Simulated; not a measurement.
Run report: C11H, single-point calculation

- system: C11H (slab, 12 atoms in the cell)
- method: DFT, PBE, dispersion d3bj, plane waves, PAW, no spin polarisation

The structure derives from a Materials Project entry.

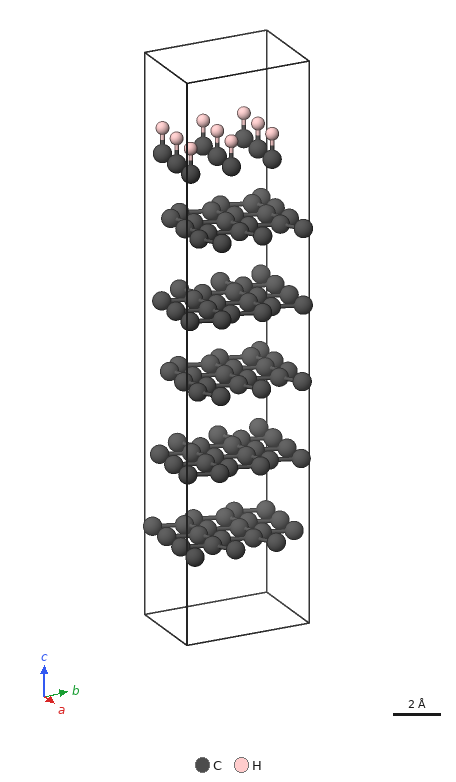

The structure as given in the input (ball-and-stick view of the 3 × 3 repeat of the cell, with the vacuum cut short, seen slightly off an axis). Near neighbours in the crystal (not all of them lie inside the picture): C has 3 C at 1.42 Å; C has 1 H at 1.12 Å; H has 1 C at 1.12 Å.

### Input
```yaml
crystal:
  lattice:
    - [2.4655379961, 0.0, 0.0]
    - [-1.2327689981, 2.1341461166, 0.0]
    - [0.0, 0.0, 33.6979673684]
  atoms:
    - { symbol: C, position: [0.0833101797, 0.1666203594, 0.2522407333] }
    - { symbol: C, position: [0.4166898203, 0.8333796406, 0.2522407333] }
    - { symbol: C, position: [0.5833101797, 0.1666203594, 0.3531231674] }
    - { symbol: C, position: [0.9166898203, 0.8333796406, 0.3531231674] }
    - { symbol: C, position: [-0.0721395414, -0.1442790828, 0.4535885531] }
    - { symbol: C, position: [0.2612208438, 0.5224416877, 0.4535829023] }
    - { symbol: C, position: [0.6054199513, 0.2108399026, 0.5535523942] }
    - { symbol: C, position: [0.9387590097, 0.8775180194, 0.5535610247] }
    - { symbol: C, position: [-0.0598134337, -0.1196268674, 0.6536772821] }
    - { symbol: C, position: [0.2734928667, 0.5469857333, 0.6536658834] }
    - { symbol: C, position: [0.6128011934, 1.2256023869, 0.7461822179] }
    - { symbol: H, position: [0.6128728968, 1.2257457936, 0.7794871516] }
basis:
  ecutwfc: "500 eV"
kpoints:
  mp_grid: { grid: [12, 12, 1] }
hamiltonian:
  xc: pbe
  dispersion: d3bj
scf:
  occupations: { method: cold, width: 0.2 }
output:
  forces: true
  eigenvalues: true
efield:
  axis: 3
  dipole_correction: true
  ramp_width: 0.04
```

Run on 1 thread of Intel Xeon @ 2.50GHz (Skylake/Cascade Lake), 189 GiB of memory available, shared host.

Launched with:
```bash
dft run input.yaml --threads 1 --pin off --max-ram 2560MiB --backend cpu --events-out ev --progress --plain --runs-dir out
```

### What the program printed
```
Engine: dft, x86_64-unknown-linux-gnu
Pseudopotentials: kind: paw
Pseudopotential: C, paw, valence charge 4, recommended cutoff 420 eV (normal), C.paw
Pseudopotential: H, paw, valence charge 1, recommended cutoff 420 eV (normal), H.paw
Functional definition: PBE
  parameter kappa = 0.804
  parameter beta = 0.06672455060314922
  exchange = pbe_x(kappa = kappa, mu = beta*pi^2/3)
  correlation = pbe_c(beta = beta)
Crystal: 12 atoms, lattice volume = 177.313 Å³
Basis set: ecut = 500 eV, 4597 PW (Γ), exchange–correlation on 36×36×500 points (8 copies of the dense FFT grid, shifted against one another)
Bands: 35, of which v1, the nominal top of the filled ones, is band 23 counted from 1 (22 counted from 0)
Symmetry: 2 space group operations
Space group: Cm (ITA 8), of the structure as read, at distance tolerance 5.6e-5 Å
k-points: 43 of 144 (time reversal used)
Non-local potential: C, projectors of the file, l = 0: 2, l = 1: 2, l = 2: 1
Non-local potential: H, projectors of the file, l = 0: 2, l = 1: 1
PAW form: soft (Blöchl's): semilocal exchange-correlation on the pseudo side does not see the compensation charge
PAW one-centre angular grid: C, 110 points (default); XC on 64 Gauss nodes
PAW one-centre angular grid: H, 110 points (default); XC on 64 Gauss nodes
Initial density: superposition of atomic densities (neutral atoms: chi_scale 0, normalization atom), corrected by the library's trained network
Initial wavefunctions: pseudopotential atomic-orbital guess
Functional: x = pbe(κ = 0.804, μ = 0.2195149727645171), c = pbe(β = 0.06672455060314922)
SCF iter   1: F=—  HF=-2773.458403 eV  |F-HF|=—  |Δ(HF+E_count)|=         —  Δρ=4.27e-3  dr2=3.66e-1  ethr=1.77e-3  p=-0.015 e·Å  D=-1.54e-2 V/Å  ΔV_dip=0.52 eV  dr2_dipole=2.17e-1  V_vac-E_F(+/−)=5.32/4.80 eV  ⟨swp⟩=10.3  Hψ=8874  notcnv=0  defer=19
efield: sawtooth ramp at fractional position 0.9959 (placed from the atoms, in the widest stretch of the axis that holds none; the zero of the levels goes with the place), width 0.0400; the density the first Hamiltonian is built on has a dipole p = -0.015 e·Å; the dipole correction subtracts the counter field D = -1.54e-2 V/Å, which shifts the + side's vacuum level by +0.52 eV against the − side's; the planar-averaged density in the ramp window peaks in size at 4.3e-5 e/Å³
preconditioner: auto → LDOS  [metal: Δε(μ)=0.115 eV  Ē_g=14.597 eV  σ=0.200 eV  W_gap=0.40  n_scr=22 (ndim 8)  ℏωp=18.7 eV  f_vac=0.393  D(μ)=0.66/eV (n_scr^D=8)  β→1.0]
SCF iter   2: F=—  HF=-2773.695699 eV  |F-HF|=—  |Δ(HF+E_count)|=   2.37e-1  S|Δr|=    0.00e0  Δρ=9.77e-3  dr2=1.60e0  ethr=8.13e-4  p=-0.005 e·Å  D=-4.77e-3 V/Å  ΔV_dip=0.16 eV  dr2_dipole=3.25e-2  V_vac-E_F(+/−)=4.45/4.29 eV  ⟨swp⟩=2.4  Hψ=2519  notcnv=0  defer=195  recentre
SCF iter   3: F=—  HF=-2773.454353 eV  |F-HF|=—  |Δ(HF+E_count)|=   2.41e-1  S|Δr|=    0.00e0  Δρ=3.99e-3  dr2=3.29e-1  ethr=8.13e-4  p=-0.013 e·Å  D=-1.35e-2 V/Å  ΔV_dip=0.45 eV  dr2_dipole=1.95e-1  V_vac-E_F(+/−)=5.21/4.76 eV  ⟨swp⟩=2.3  Hψ=2364  notcnv=0  defer=44
SCF iter   4: F=—  HF=-2773.453620 eV  |F-HF|=—  |Δ(HF+E_count)|=   7.32e-4  S|Δr|=    0.00e0  Δρ=3.76e-3  dr2=2.96e-1  ethr=7.30e-4  p=-0.012 e·Å  D=-1.27e-2 V/Å  ΔV_dip=0.43 eV  dr2_dipole=1.74e-1  V_vac-E_F(+/−)=5.16/4.73 eV  ⟨swp⟩=1.0  Hψ=1840  notcnv=0  defer=30
SCF iter   5: F=—  HF=-2773.450046 eV  |F-HF|=—  |Δ(HF+E_count)|=   3.57e-3  S|Δr|=    0.00e0  Δρ=3.09e-3  dr2=2.08e-1  ethr=6.57e-4  p=-0.011 e·Å  D=-1.08e-2 V/Å  ΔV_dip=0.37 eV  dr2_dipole=1.11e-1  V_vac-E_F(+/−)=5.00/4.64 eV  ⟨swp⟩=1.0  Hψ=1268  notcnv=0  defer=30
SCF iter   6: F=—  HF=-2773.438726 eV  |F-HF|=—  |Δ(HF+E_count)|=   1.13e-2  S|Δr|=    0.00e0  Δρ=2.21e-3  dr2=2.45e-2  ethr=4.62e-4  p=-0.005 e·Å  D=-5.53e-3 V/Å  ΔV_dip=0.19 eV  dr2_dipole=1.89e-4  V_vac-E_F(+/−)=4.55/4.36 eV  ⟨swp⟩=1.3  Hψ=1291  notcnv=0  defer=30
SCF iter   7: F=—  HF=-2773.470133 eV  |F-HF|=—  |Δ(HF+E_count)|=   3.14e-2  S|Δr|=    0.00e0  Δρ=5.70e-3  dr2=6.07e-1  ethr=5.44e-5  p=0.002 e·Å  D=2.41e-3 V/Å  ΔV_dip=-0.08 eV  dr2_dipole=5.01e-3  V_vac-E_F(+/−)=4.01/4.09 eV  ⟨swp⟩=2.0  Hψ=2343  notcnv=0  defer=130  recentre
SCF iter   8: F=—  HF=-2773.459649 eV  |F-HF|=—  |Δ(HF+E_count)|=   1.05e-2  S|Δr|=    0.00e0  Δρ=2.02e-3  dr2=9.07e-2  ethr=5.44e-5  p=0.000 e·Å  D=4.28e-4 V/Å  ΔV_dip=-0.01 eV  dr2_dipole=3.00e-4  V_vac-E_F(+/−)=4.33/4.35 eV  ⟨swp⟩=2.0  Hψ=2183  notcnv=0  defer=130
SCF iter   9: F=—  HF=-2773.447258 eV  |F-HF|=—  |Δ(HF+E_count)|=   1.24e-2  S|Δr|=    0.00e0  Δρ=1.44e-3  dr2=4.08e-2  ethr=5.44e-5  p=0.002 e·Å  D=2.26e-3 V/Å  ΔV_dip=-0.08 eV  dr2_dipole=4.54e-4  V_vac-E_F(+/−)=4.24/4.32 eV  ⟨swp⟩=2.0  Hψ=1901  notcnv=0  defer=101
SCF iter  10: F=—  HF=-2773.439678 eV  |F-HF|=—  |Δ(HF+E_count)|=   7.58e-3  S|Δr|=    0.00e0  Δρ=1.34e-3  dr2=3.17e-2  ethr=5.44e-5  p=0.003 e·Å  D=2.99e-3 V/Å  ΔV_dip=-0.10 eV  dr2_dipole=9.72e-5  V_vac-E_F(+/−)=4.21/4.31 eV  ⟨swp⟩=2.0  Hψ=1317  notcnv=0  defer=101
SCF iter  11: F=—  HF=-2773.438510 eV  |F-HF|=—  |Δ(HF+E_count)|=   1.17e-3  S|Δr|=    0.00e0  Δρ=1.69e-3  dr2=5.34e-2  ethr=5.44e-5  p=0.003 e·Å  D=3.01e-3 V/Å  ΔV_dip=-0.10 eV  dr2_dipole=4.00e-4  V_vac-E_F(+/−)=4.13/4.23 eV  ⟨swp⟩=2.0  Hψ=1891  notcnv=0  defer=111
SCF iter  12: F=—  HF=-2773.435853 eV  |F-HF|=—  |Δ(HF+E_count)|=   2.66e-3  S|Δr|=    0.00e0  Δρ=4.43e-4  dr2=1.05e-3  ethr=5.44e-5  p=0.003 e·Å  D=2.81e-3 V/Å  ΔV_dip=-0.09 eV  dr2_dipole=3.85e-5  V_vac-E_F(+/−)=4.19/4.28 eV  ⟨swp⟩=1.0  Hψ=1339  notcnv=0  defer=114
SCF iter  13: F=—  HF=-2773.438268 eV  |F-HF|=—  |Δ(HF+E_count)|=   2.42e-3  S|Δr|=    0.00e0  Δρ=1.55e-3  dr2=4.51e-2  ethr=2.34e-6  p=0.003 e·Å  D=3.40e-3 V/Å  ΔV_dip=-0.11 eV  dr2_dipole=2.89e-4  V_vac-E_F(+/−)=4.11/4.23 eV  ⟨swp⟩=2.0  Hψ=1760  notcnv=0  defer=114
SCF iter  14: F=—  HF=-2773.435894 eV  |F-HF|=—  |Δ(HF+E_count)|=   2.37e-3  S|Δr|=    0.00e0  Δρ=2.08e-4  dr2=6.76e-4  ethr=2.34e-6  p=0.004 e·Å  D=3.81e-3 V/Å  ΔV_dip=-0.13 eV  dr2_dipole=2.62e-6  V_vac-E_F(+/−)=4.14/4.27 eV  ⟨swp⟩=2.0  Hψ=1975  notcnv=0  defer=118
SCF iter  15: F=—  HF=-2773.435941 eV  |F-HF|=—  |Δ(HF+E_count)|=   4.70e-5  S|Δr|=    0.00e0  Δρ=2.59e-4  dr2=1.39e-3  ethr=1.50e-6  p=0.004 e·Å  D=3.87e-3 V/Å  ΔV_dip=-0.13 eV  dr2_dipole=1.45e-5  V_vac-E_F(+/−)=4.15/4.28 eV  ⟨swp⟩=2.0  Hψ=1421  notcnv=0  defer=119
SCF iter  16: F=—  HF=-2773.435929 eV  |F-HF|=—  |Δ(HF+E_count)|=   1.11e-5  S|Δr|=    0.00e0  Δρ=2.37e-4  dr2=1.14e-3  ethr=1.50e-6  p=0.004 e·Å  D=3.91e-3 V/Å  ΔV_dip=-0.13 eV  dr2_dipole=1.14e-5  V_vac-E_F(+/−)=4.15/4.28 eV  ⟨swp⟩=1.0  Hψ=1258  notcnv=0  defer=119
SCF iter  17: F=—  HF=-2773.435893 eV  |F-HF|=—  |Δ(HF+E_count)|=   3.69e-5  S|Δr|=    0.00e0  Δρ=1.63e-4  dr2=5.34e-4  ethr=1.50e-6  p=0.004 e·Å  D=3.93e-3 V/Å  ΔV_dip=-0.13 eV  dr2_dipole=6.36e-6  V_vac-E_F(+/−)=4.15/4.28 eV  ⟨swp⟩=1.0  Hψ=1258  notcnv=0  defer=119
SCF iter  18: F=—  HF=-2773.435858 eV  |F-HF|=—  |Δ(HF+E_count)|=   3.49e-5  S|Δr|=    0.00e0  Δρ=1.72e-5  dr2=5.19e-6  ethr=1.19e-6  p=0.004 e·Å  D=3.92e-3 V/Å  ΔV_dip=-0.13 eV  dr2_dipole=7.58e-8  V_vac-E_F(+/−)=4.14/4.27 eV  ⟨swp⟩=1.0  Hψ=1258  notcnv=0  defer=119
SCF iter  19: F=—  HF=-2773.435805 eV  |F-HF|=—  |Δ(HF+E_count)|=   5.23e-5  S|Δr|=    0.00e0  Δρ=2.45e-6  dr2=1.10e-8  ethr=2.22e-10  p=0.004 e·Å  D=3.91e-3 V/Å  ΔV_dip=-0.13 eV  dr2_dipole=3.34e-10  V_vac-E_F(+/−)=4.14/4.27 eV  ⟨swp⟩=29.8  Hψ=11189  notcnv=0
SCF iter  20: F=-2773.435805 eV  HF=-2773.435805 eV  |F-HF|=8.41e-9  |Δ(HF+E_count)|=   1.82e-8  S|Δr|=    0.00e0  Δρ=9.58e-7  dr2=4.65e-9  ethr=2.45e-11  p=0.004 e·Å  D=3.91e-3 V/Å  ΔV_dip=-0.13 eV  dr2_dipole=3.05e-11  V_vac-E_F(+/−)=4.14/4.27 eV  ⟨swp⟩=6.2  Hψ=6058  notcnv=0
SCF 1 converged in 20 iterations: F = -2773.435805 eV  dr2 = 4.65e-9
  greatest PAW one-centre occupation: 0.717 electrons in one spin orbital (limit 2), on the C atom at site 10 (counted from 0), in its partial waves of l = 0
```

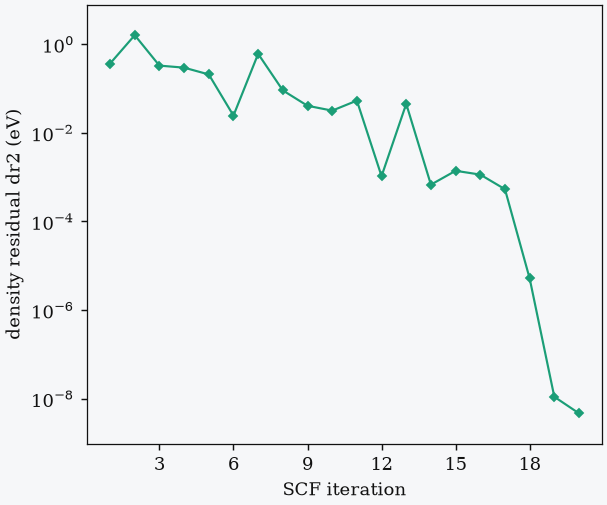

Convergence of the self-consistent field: density residual dr2 against the SCF iteration. The residual falls unevenly and jumps up by a factor of two or more 4 times on the way down.

```
SCF converged after 20 iterations
Stability not checked: this state was not tested for a lower state beside it, because cold or Methfessel-Paxton smearing, or corrected tetrahedra, fill the levels in a way that the test cannot read (fill_not_monotonic; see scf.lower_state_search)
Free energy (F): -2773.435805 eV
Harris-Foulkes:  -2773.435805 eV  (|F-HF|=8.41e-9)
Internal energy: -2773.432837 eV  (E = F + TS)
E sigma→0 (E₀):  -2773.434816 eV
Entropy (-TS):   -0.002968 eV (-0.247 meV/atom)
Fermi energy:    1.803961 eV
Dipole field:    D = 0.003922 V/Å  (p = 0.003843 e·Å, saw-weighted, corrected)
Work function:   Φ+ = 4.1419 eV   Φ− = 4.2741 eV
Levels:          The Fermi level and band energies are counted from a zero that moves with the ramp; work functions are not
--- Per-component energies (eV) ---
  E_band       = -301.250835
  E_kinetic    = 998.290678
  E_local      = -38225.467966  (includes V_loc(G=0)·N_el)
  E_nonlocal   = 303.179225
  E_hartree    = 18678.080863
  E_xc         = -533.108024
  E_vxc        = -660.112223  (∫ρ·V_xc dr)
  E_paw        = -1091.736650  (= ΣΔE_a)
  E_vpaw       = -73.483122  (= ΣTr[D̂ρ^β])
  E_aug_tail   = -0.000452  (compensation charges beyond the density's cutoff)
  E_efield     = 0.000008  (sawtooth field / dipole correction)
  E_vefield    = 0.174508  (∫n·V_field dr)
  E_ewald      = 17098.975765
  E_disp       = -1.646284  (pairwise vdW)
  E_smearing   = -0.002968  (= −TS)
  E_closure    = -0.000000  (closes the sum)
  Σ components = -2773.435805   (vs F -2773.435805, Δ=0.00e0)
--- Forces (eV/Å), atoms counted from 1 ---
  atom   1  C      0.00000000    -0.00992301     0.00024853
  atom   2  C     -0.00000000     0.01154782     0.00306751
  atom   3  C      0.00000000    -0.00468407    -0.01004096
  atom   4  C     -0.00000000     0.00544288     0.01175735
  atom   5  C     -0.00000000     0.00197600    -0.00156613
  atom   6  C      0.00000000    -0.00311265    -0.00183979
  atom   7  C      0.00000000    -0.00154098    -0.00093171
  atom   8  C     -0.00000000     0.00047063    -0.00104391
  atom   9  C      0.00000000    -0.00794305    -0.00482314
  atom  10  C     -0.00000000     0.00865750     0.00594670
  atom  11  C      0.00000000    -0.00011723     0.00081174
  atom  12  H      0.00000000    -0.00077358    -0.00157893
  max |Σ_I F_I| component: 7.24e-6 eV/Å
--- Band table (eV; the first three rows and the last of 43) ---
  k-point 0: bands = ["-17.8027", "-17.7138", "-17.6180", "-17.5015", "-16.6386", "-11.2042", "-6.5040", "-6.0818", "-5.5561", "-5.0692", "-4.5499", "-2.5441", "-1.2331", "-1.2230", "-1.2128", "-1.2085", "-1.1933", "-1.1881", "-1.0483", "-1.0451", "-0.1741", "-0.1729", "4.8553", "5.3740", "6.2716", "6.6412", "7.0913", "7.5651", "7.5702", "7.9276", "8.3025", "9.5564", "9.8769", "10.1319", "10.1505"]
  k-point 1: bands = ["-17.6375", "-17.5494", "-17.4545", "-17.3380", "-16.4747", "-11.0387", "-6.3036", "-5.8834", "-5.3607", "-4.8773", "-4.3595", "-2.3973", "-1.8759", "-1.8599", "-1.8375", "-1.6954", "-1.5733", "-1.5528", "-1.5320", "-1.3876", "-0.8234", "-0.5121", "5.0605", "5.5951", "6.4942", "6.8412", "6.9982", "7.3100", "7.4116", "8.1252", "8.5168", "9.7292", "10.0694", "10.2220", "10.2413"]
  k-point 2: bands = ["-17.1437", "-17.0578", "-16.9658", "-16.8491", "-15.9847", "-10.5513", "-5.7068", "-5.2934", "-4.7798", "-4.3076", "-3.7952", "-3.5223", "-3.4988", "-3.4717", "-3.3324", "-2.4588", "-2.3697", "-2.3485", "-2.3258", "-2.1825", "-1.9759", "-1.3068", "5.4282", "5.7724", "6.2579", "7.0147", "7.1601", "7.4569", "7.9629", "8.7089", "9.1522", "10.0693", "10.1007", "10.2271", "10.3380"]
  k-point 42: bands = ["-13.4923", "-13.4247", "-13.3542", "-13.2333", "-12.3622", "-8.7509", "-8.6981", "-8.6676", "-8.5372", "-7.6571", "-7.5429", "-7.1722", "-7.1303", "-7.1074", "-6.9687", "-6.0914", "-1.4404", "-1.1084", "-0.7309", "-0.5226", "-0.3287", "0.4311", "1.6305", "2.9400", "4.3140", "4.5781", "4.8324", "4.9678", "5.7499", "10.0149", "11.1968", "11.6875", "12.2550", "12.3806", "12.7983"]
```

### Key numbers

```tsv
quantity	value
outcome	converged
electrons treated	45
free energy	−2773.4358 eV
Fermi energy	1.804 eV
gap on the k-point mesh	none (metallic)
largest force (length of the vector)	0.013 eV/Å
wall time	1.8 min
peak memory	0.55 GiB
```

### Notes

Settings chosen away from the usual ones: basis.ecutwfc set to 500 eV (from 420); scf.occupations.method set to cold (from gaussian); scf.occupations.width set to 0.2 (from 0.1). These settings are looser than, or depart from, a standard set-up, so the numbers are not reference values for this system.
